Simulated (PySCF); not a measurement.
# C₄H₁₂O₃Si: NMR shifts at several levels of theory

Aim: compute the NMR shifts of C₄H₁₂O₃Si (`CO[Si](C)(OC)OC`) at several levels, and see how far they spread and what each costs.

The runs use PySCF 2.14.0, with density-fitted response routines of our own; the level of theory stands in each step. All values are computed, except where a source is named. Atoms are numbered from 0 throughout.

**Experimental background.**

T. M. Alam, M. Henry, Phys. Chem. Chem. Phys. (a906445a), supplement reports: ²⁹Si shift of Si2 in neat against TMS (internal) (neat liquid) -40.11 ppm.

The runs below are set against these values where they give the same quantity.

**1. The molecule as given**

20 atoms, charge 0, multiplicity 1; geometry from: GFN2-xTB.

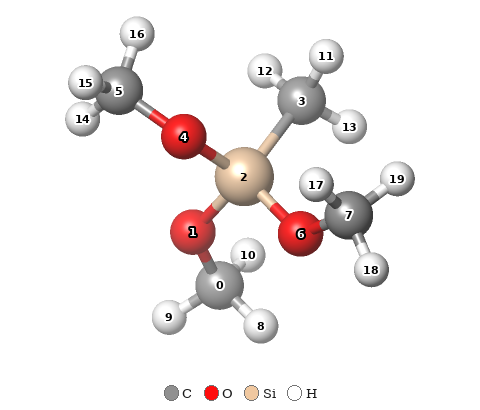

As it starts; carbon grey, oxygen red, silicon light orange, hydrogen white, atoms numbered.

**2. Relaxing the molecule at PBE0-D3(BJ)/def2-SVP**

Job settings and geometry (Å):

```
{"job": {"xc": "PBE0", "basis": "def2-SVP", "d3": "d3bj", "grid": 1, "kind": "geom"}, "charge": 0, "multiplicity": 1}
C     -2.306054     1.392229    -0.390739
O     -1.392612     0.399410    -0.766318
Si     0.017164     0.018450    -0.053837
C     -0.244771    -0.690898     1.700504
O      0.758367    -1.047024    -1.031444
C      0.266197    -2.283380    -1.469745
O      0.915860     1.371036    -0.045824
C      2.261018     1.524414     0.311181
H     -1.808612     2.358630    -0.298973
H     -3.072170     1.447635    -1.165033
H     -2.773350     1.140837     0.564227
H      0.665905    -1.134053     2.094528
H     -1.007851    -1.464959     1.705791
H     -0.559740     0.077604     2.401243
H     -0.743091    -2.177079    -1.869252
H      0.932664    -2.646463    -2.252429
H      0.248071    -3.001789    -0.646410
H      2.889017     0.819783    -0.235390
H      2.553690     2.545016     0.061906
H      2.395150     1.361280     1.382977
```

Output:

```text
step   0  E = -673.99721868  max force = 0.024104
step   1  E = -674.00121411  max force = 0.002907
step   2  E = -674.00132772  max force = 0.000934
step   3  E = -674.00136128  max force = 0.000601
step   4  E = -674.00139739  max force = 0.000971
step   5  E = -674.00143428  max force = 0.001311
step   6  E = -674.00146035  max force = 0.001142
step   7  E = -674.00147597  max force = 0.001116
step   8  E = -674.00148459  max force = 0.000879
step   9  E = -674.00148982  max force = 0.000396
optimisation converged
```

Run time: 95 s. Hardware: 1 thread, shared host.

Step by step:

| step | energy from step 0 (eV) | largest force component (eV/Å) |
| --- | --- | --- |
| 0 | 0.0000 | 1.2395 |
| 1 | -0.1087 | 0.1495 |
| 2 | -0.1118 | 0.0480 |
| 3 | -0.1127 | 0.0309 |
| 4 | -0.1137 | 0.0499 |
| 5 | -0.1147 | 0.0674 |
| 6 | -0.1154 | 0.0587 |
| 7 | -0.1158 | 0.0574 |
| 8 | -0.1161 | 0.0452 |
| 9 | -0.1162 | 0.0204 |

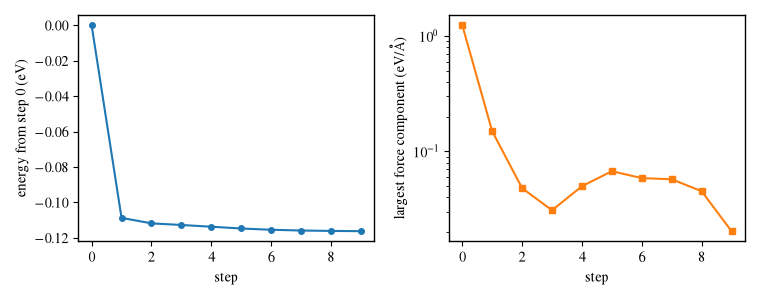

Energy and largest force along the relaxation.

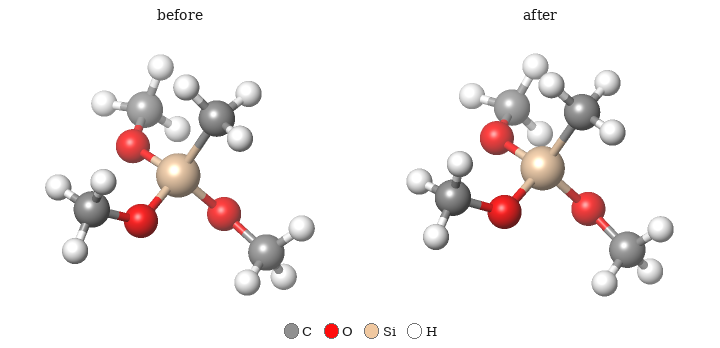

Before and after, at one scale.

Close pairs (by a distance rule), those that changed most:

| bond | before (Å) | after (Å) | change (Å) |
| --- | --- | --- | --- |
| Si2–C3 | 1.910 | 1.859 | -0.051 |
| Si2–O6 | 1.624 | 1.651 | +0.027 |
| Si2–O4 | 1.625 | 1.651 | +0.026 |
| O1–Si2 | 1.625 | 1.650 | +0.025 |
| C3–H13 | 1.087 | 1.101 | +0.015 |
| C3–H11 | 1.087 | 1.101 | +0.014 |
| C3–H12 | 1.087 | 1.101 | +0.014 |
| C7–H19 | 1.092 | 1.106 | +0.014 |

The next job starts from the end point, and lists it.

| at the end point | value |
| --- | --- |
| point group (found at 0.08 Å tolerance) | C3 |
| rotational constants (GHz, main isotopes) | 1.595, 1.581, 1.101 |
| dipole moment (D) | 1.40 |

**3. NMR shieldings: PBE0/def2-SVP**

Job settings and geometry (Å):

```
{"job": {"kind": "nmr", "xc": "PBE0", "basis": "def2-SVP", "pop": true}, "charge": 0, "multiplicity": 1}
C     -2.305855     1.411581    -0.186135
O     -1.506290     0.327162    -0.560036
Si    -0.041278    -0.068589     0.088453
C     -0.228393    -0.784153     1.794394
O      0.686066    -1.141038    -0.934146
C      0.123265    -2.324952    -1.419861
O      0.878148     1.302315     0.106480
C      2.258187     1.363723     0.323156
H     -1.758055     2.366924    -0.260898
H     -3.177604     1.460253    -0.856830
H     -2.683718     1.313711     0.849055
H      0.749595    -1.047743     2.226258
H     -0.844475    -1.696837     1.775032
H     -0.714500    -0.066588     2.473730
H     -0.821627    -2.136398    -1.958693
H      0.830589    -2.795656    -2.120059
H     -0.082786    -3.051850    -0.611642
H      2.811757     0.727006    -0.388576
H      2.594554     2.403454     0.189233
H      2.533500     1.051348     1.348138
```

Method: GIAO PBE0/def2-SVP NMR shielding, non-relativistic, gas phase.

Output:

```text
coarse grid: 16672 points
cycle   1  E = -673.6925075346  dE =  8.037e-01  |g| = 9.891e-01  |ddm| = 4.327e+00
cycle   2  E = -673.5005208630  dE =  1.920e-01  |g| = 1.415e+00  |ddm| = 2.175e+00
cycle   3  E = -673.8786859300  dE = -3.782e-01  |g| = 9.868e-02  |ddm| = 1.382e+00
cycle   4  E = -673.8804733189  dE = -1.787e-03  |g| = 4.246e-02  |ddm| = 1.140e-01
cycle   5  E = -673.8809367727  dE = -4.635e-04  |g| = 4.533e-03  |ddm| = 4.050e-02
cycle   6  E = -673.8809411836  dE = -4.411e-06  |g| = 9.102e-04  |ddm| = 4.233e-03
final grid: 154848 points
cycle   7  E = -673.9870807349  dE = -2.314e-05  |g| = 1.269e-02  |ddm| = 2.506e-02
cycle   8  E = -673.9870517017  dE =  2.903e-05  |g| = 1.776e-02  |ddm| = 2.154e-02
cycle   9  E = -673.9871134302  dE = -6.173e-05  |g| = 1.182e-03  |ddm| = 1.316e-02
cycle  10  E = -673.9871137571  dE = -3.269e-07  |g| = 9.609e-05  |ddm| = 1.231e-03
cycle  11  E = -673.9871137590  dE = -1.860e-09  |g| = 3.502e-05  |ddm| = 1.350e-04
cycle  12  E = -673.9871137592  dE = -2.904e-10  |g| = 8.373e-06  |ddm| = 5.401e-05
converged SCF energy = -673.9871137592

GIAO shielding tensors (ppm)
atom      isotropic    diamagn.    paramagn.     s11        s22        s33       span
  0 C      145.820     240.439     -94.619    121.310    123.898    192.252     70.941
  1 O      312.661     398.649     -85.988    247.887    329.162    360.935    113.048
  2 Si     455.355     888.946    -433.592    446.201    446.569    473.294     27.093
  3 C      203.786     253.987     -50.201    203.127    203.728    204.503      1.375
  4 O      312.007     398.727     -86.720    245.377    329.094    361.551    116.174
  5 C      145.863     240.304     -94.440    121.342    123.978    192.269     70.927
  6 O      312.853     398.719     -85.866    247.765    329.881    360.912    113.146
  7 C      145.830     240.555     -94.726    121.263    123.917    192.310     71.047
  8 H       27.775      29.891      -2.117     22.858     26.278     34.188     11.330
  9 H       27.954      27.929       0.025     23.496     25.515     34.850     11.354
 10 H       28.151      29.829      -1.677     23.522     26.338     34.594     11.072
 11 H       31.544      32.391      -0.847     27.218     29.088     38.327     11.110
 12 H       31.521      32.283      -0.762     27.185     29.119     38.260     11.076
 13 H       31.542      32.363      -0.821     27.210     29.104     38.312     11.102
 14 H       27.794      29.695      -1.901     22.927     26.200     34.255     11.327
 15 H       27.951      27.921       0.030     23.504     25.512     34.837     11.333
 16 H       28.155      29.818      -1.664     23.495     26.433     34.537     11.041
 17 H       27.787      29.900      -2.113     22.891     26.261     34.209     11.317
 18 H       27.954      28.048      -0.094     23.504     25.518     34.841     11.336
 19 H       28.153      29.933      -1.780     23.518     26.365     34.575     11.057
```

It took 17 s on 1 thread, shared host.

The references, computed at this level on geometries of the same kind, shield at (ppm): ¹H TMS 31.34, ¹³C TMS 193.7, ²⁹Si TMS 407.2, ¹⁷O H2O 343.0. Their shielding less the atom's gives the shift. The references are single molecules in the gas phase, so shifts against H2O, NH3, PH3, H3PO4 or CFCl3 are not on the usual liquid scales and can be off by tens of ppm. Atoms listed in one row are averaged.

| atoms | environment | σ (ppm) | δ (ppm) | measured |
| --- | --- | --- | --- | --- |
| C0, C5, C7 | methyl carbon bonded to O | 145.8 | 47.9 | – |
| C3 | methyl carbon bonded to Si | 203.8 | -10.1 | – |
| H8, H9, H10, H14, H15 and 4 more | hydrogen on a methyl carbon bonded to O | 27.96 | 3.38 | – |
| H11, H12, H13 | hydrogen on a methyl carbon bonded to Si | 31.54 | -0.19 | – |
| O1, O4, O6 | oxygen bonded to C, Si | 312.5 | 30.5 | – |
| Si2 | silicon bonded to C, 3 O | 455.4 | -48.2 | -40.1 |

Measured data from: liquid, neat; T. M. Alam, M. Henry, Phys. Chem. Chem. Phys. (a906445a), supplement, against TMS (internal).

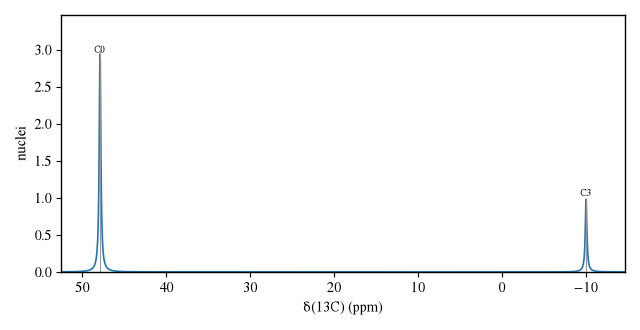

¹³C lines at the computed shifts, without couplings. Lines are broadened to a width of 0.23 ppm (Lorentzian).

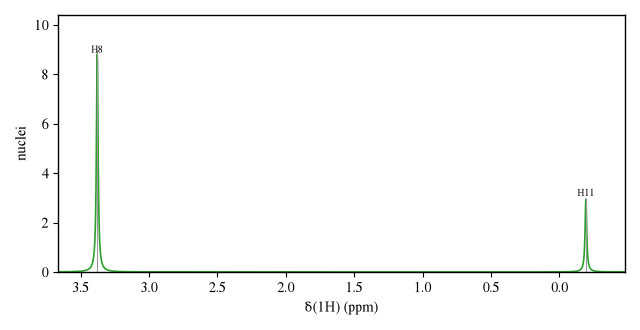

¹H lines at the computed shifts, without couplings. Lines are broadened to a width of 0.01 ppm (Lorentzian).

The run also stored atomic charges by several schemes (e):

| atoms | Mulliken | IAO | Hirshfeld | ESP fit |
| --- | --- | --- | --- | --- |
| C0, C5, C7 | 0.14 | -0.18 | -0.03 | -0.16 |
| O1, O4, O6 | -0.51 | -0.63 | -0.23 | -0.40 |
| Si2 | 0.93 | 1.58 | 0.51 | 1.04 |
| C3 | -0.39 | -0.76 | -0.22 | -0.62 |

Hirshfeld charges:

C0 -0.03; O1 -0.23; Si2 0.51; C3 -0.22; O4 -0.23; C5 -0.03; O6 -0.23; C7 -0.03; H8 0.04; H9 0.04; H10 0.03; H11 0.04; H12 0.04; H13 0.04; H14 0.04; H15 0.04; H16 0.03; H17 0.04; H18 0.04; H19 0.03

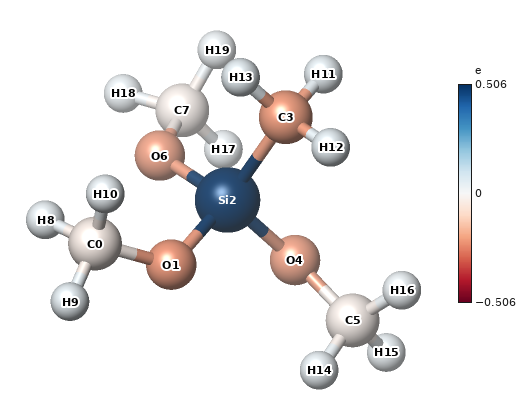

Hirshfeld charges, as colours on the atoms.

Mayer bond orders: C0–O1 0.95, O1–Si2 1.09, Si2–C3 0.99, Si2–O4 1.08, O4–C5 0.95, Si2–O6 1.08, O6–C7 0.95.

**4. Nuclear shieldings: PBE0/def2-TZVP**

The job, as its differences from that of step 3:

```diff
@@ -1,2 +1,2 @@
-{"job": {"kind": "nmr", "xc": "PBE0", "basis": "def2-SVP", "pop": true}, "charge": 0, "multiplicity": 1}
+{"job": {"kind": "nmr", "xc": "PBE0", "basis": "def2-TZVP", "pop": true}, "charge": 0, "multiplicity": 1}
 C     -2.305855     1.411581    -0.186135
```

Method: GIAO PBE0/def2-TZVP NMR shielding, non-relativistic, gas phase.

Output:

```text
coarse grid: 16672 points
cycle   1  E = -674.3511543785  dE =  8.271e-01  |g| = 1.073e+00  |ddm| = 3.165e+00
cycle   2  E = -674.0882063271  dE =  2.629e-01  |g| = 1.616e+00  |ddm| = 1.990e+00
cycle   3  E = -674.5524108761  dE = -4.642e-01  |g| = 1.214e-01  |ddm| = 1.399e+00
cycle   4  E = -674.5548930977  dE = -2.482e-03  |g| = 5.303e-02  |ddm| = 9.939e-02
cycle   5  E = -674.5555583541  dE = -6.653e-04  |g| = 6.244e-03  |ddm| = 3.581e-02
cycle   6  E = -674.5555659584  dE = -7.604e-06  |g| = 1.058e-03  |ddm| = 5.116e-03
final grid: 154848 points
cycle   7  E = -674.5459380055  dE = -7.090e-05  |g| = 1.314e-02  |ddm| = 5.010e-02
cycle   8  E = -674.5459076137  dE =  3.039e-05  |g| = 1.850e-02  |ddm| = 1.513e-02
cycle   9  E = -674.5459693661  dE = -6.175e-05  |g| = 1.532e-03  |ddm| = 9.773e-03
cycle  10  E = -674.5459698387  dE = -4.726e-07  |g| = 2.072e-04  |ddm| = 1.247e-03
cycle  11  E = -674.5459698480  dE = -9.305e-09  |g| = 5.141e-05  |ddm| = 1.632e-04
cycle  12  E = -674.5459698486  dE = -5.723e-10  |g| = 1.176e-05  |ddm| = 6.334e-05
converged SCF energy = -674.5459698486

GIAO shielding tensors (ppm)
atom      isotropic    diamagn.    paramagn.     s11        s22        s33       span
  0 C      135.970     242.497    -106.527    109.444    111.690    186.775     77.331
  1 O      297.255     389.090     -91.835    225.003    313.065    353.697    128.693
  2 Si     374.382     877.175    -502.793    363.327    363.848    395.972     32.645
  3 C      197.898     250.209     -52.311    197.072    197.915    198.707      1.635
  4 O      296.492     389.369     -92.877    222.325    313.146    354.006    131.682
  5 C      136.011     242.286    -106.275    109.505    111.777    186.750     77.245
  6 O      297.315     389.335     -92.020    224.622    313.877    353.446    128.824
  7 C      135.974     242.516    -106.542    109.393    111.722    186.808     77.415
  8 H       27.809      29.645      -1.836     23.245     26.210     33.972     10.728
  9 H       28.017      28.622      -0.605     23.807     25.634     34.608     10.801
 10 H       28.080      29.722      -1.642     23.735     26.140     34.365     10.630
 11 H       31.481      31.281       0.200     27.440     29.205     37.797     10.356
 12 H       31.457      31.222       0.235     27.409     29.236     37.726     10.317
 13 H       31.480      31.261       0.219     27.436     29.230     37.774     10.337
 14 H       27.827      29.512      -1.684     23.299     26.142     34.041     10.742
 15 H       28.010      28.581      -0.571     23.807     25.629     34.593     10.786
 16 H       28.076      29.671      -1.595     23.705     26.215     34.308     10.603
 17 H       27.817      29.656      -1.839     23.264     26.193     33.993     10.729
 18 H       28.011      28.677      -0.666     23.806     25.631     34.597     10.791
 19 H       28.077      29.778      -1.701     23.728     26.157     34.345     10.617
```

Wall time 48 s (1 thread, shared host).

Key values: δ C0 50.7, C3 -11.2, O1 35.6, Si2 -42.8, H8 3.51, H11 0.01 ppm (means over like atoms).

(Part 1 of 2 ends here.)
